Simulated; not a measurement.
**CH3BClF: single-point calculation**

The run: single-point calculation of CH3BClF. Method and program: RHF-CCSD(T), frozen core/def2-TZVPP.

The geometry is a minimum found at another level. The geometry comes from this level: PBE0-D4/def2-TZVP.

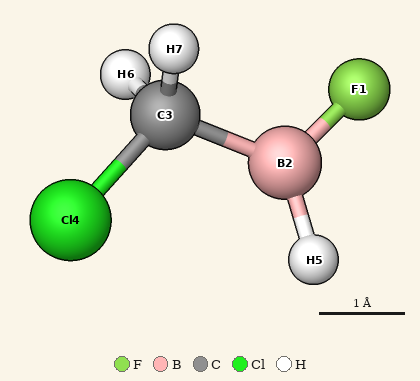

Figure 1. The structure as given in the input (ball-and-stick view, seen at a tilt; atoms are numbered from 1 in the order of the input). Bond lengths as drawn: B–C 1.57 Å, B–F 1.32 Å, B–H 1.20 Å, C–Cl 1.78 Å and C–H 1.09 Å.

## The input
```yaml
crystal:
  periodic: [false, false, false]
  atoms:
    - {symbol: F, position_ang: [-0.985731, 1.649146, 0.362217]}
    - {symbol: B, position_ang: [-0.275359, 0.802276, -0.363511]}
    - {symbol: C, position_ang: [0.153380, -0.536014, 0.328084]}
    - {symbol: Cl, position_ang: [1.081717, -1.618235, -0.733095]}
    - {symbol: H, position_ang: [-0.007688, 1.108682, -1.487385]}
    - {symbol: H, position_ang: [-0.727555, -1.080128, 0.680672]}
    - {symbol: H, position_ang: [0.761226, -0.325717, 1.213018]}
basis:
  gaussian: {orbitals: def2-TZVPP}
correlation: {method: ccsd_t}
```

Hardware: 2 threads of Arm Neoverse V2, 95 GiB of memory available, shared host.

Command:
```bash
dft run in.yaml --threads 2 --pin off --events-out ev --progress --plain --max-ram 4352MiB
```

## The program's output
```
Functional definition: HF
  name "HF"
  cite "Fock, Z. Phys. 61, 126 (1930) doi:10.1007/BF01340294"
  parent pbe
  exchange = exact_x
  correlation = 0
1070 factors; integrals over basis functions are off by at most 8.9e-4 eV
mean field evaluation 1: about -16960.9600 eV, gradient 2.7e1 eV
mean field evaluation 2: about -16961.1068 eV, gradient 2.8e1 eV
mean field evaluation 4: about -16962.8335 eV, gradient 3.3e0 eV
mean field evaluation 8: about -16962.8700 eV, gradient 1.7e-1 eV
mean field evaluation 16: about -16962.3840 eV, gradient 1.4e1 eV
mean field -16962.87016143 eV, -623.3739805863 hartree, gradient 1.4e-6 eV, S^2 0.000000; 0 other end points of the search recorded, 0 dependent functions left out
8 core orbitals not correlated: weight in the atoms' cores, before any rotation towards them, 1.000 or more for the frozen orbitals, at most 0.000 for the correlated occupied ones
reference -16962.87016143 eV, -623.3739805863 hartree; 12, 12 occupied and 157, 157 virtual orbitals, 1070 factors
second order -19.18838387 eV of doubles, -0.00000000 eV of singles
cycle   1  -19.65168081 eV  change   -4.6e-1 eV  update   8.8e-2
cycle   2  -20.06831421 eV  change   -4.2e-1 eV  update   2.6e-2
cycle   3  -20.16791937 eV  change   -1.0e-1 eV  update   1.4e-2
cycle   4  -20.15936258 eV  change    8.6e-3 eV  update   3.3e-3
cycle   5  -20.15781861 eV  change    1.5e-3 eV  update   1.5e-3
cycle   6  -20.15843827 eV  change   -6.2e-4 eV  update   4.7e-4
cycle   7  -20.15833997 eV  change    9.8e-5 eV  update   1.6e-4
cycle   8  -20.15829391 eV  change    4.6e-5 eV  update   5.1e-5
cycle   9  -20.15831439 eV  change   -2.0e-5 eV  update   1.5e-5
```

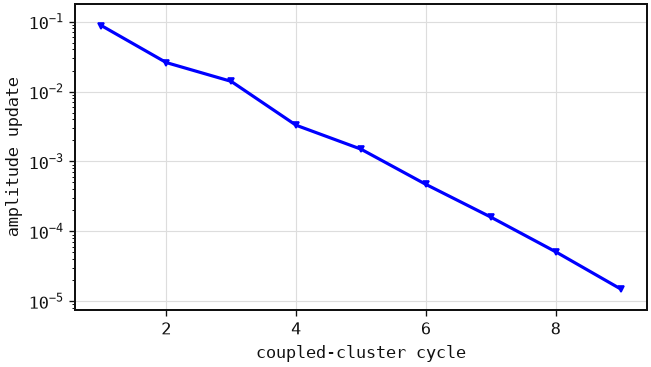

Figure 2. Convergence of the coupled-cluster equations: amplitude update against the coupled-cluster cycle. The residual falls at every step.

```
perturbative correction -0.72865908 eV, -0.0267777273 hartree
Total energy: -16983.75713490 eV, -624.1415627035 hartree
```

## Results in brief

| quantity | value |
| --- | --- |
| outcome | converged |
| total energy | −16983.7571 eV |
| mean-field energy | −16962.8702 eV |
| CCSD correlation | −20.1583 eV |
| (T) correction | −0.7287 eV |
| T1 diagnostic | 0.011 |
| SCF solution under orbital rotations | stable |
| wall time | 43 s (CPU time 85 s) |
| peak memory | 1.7 GiB |
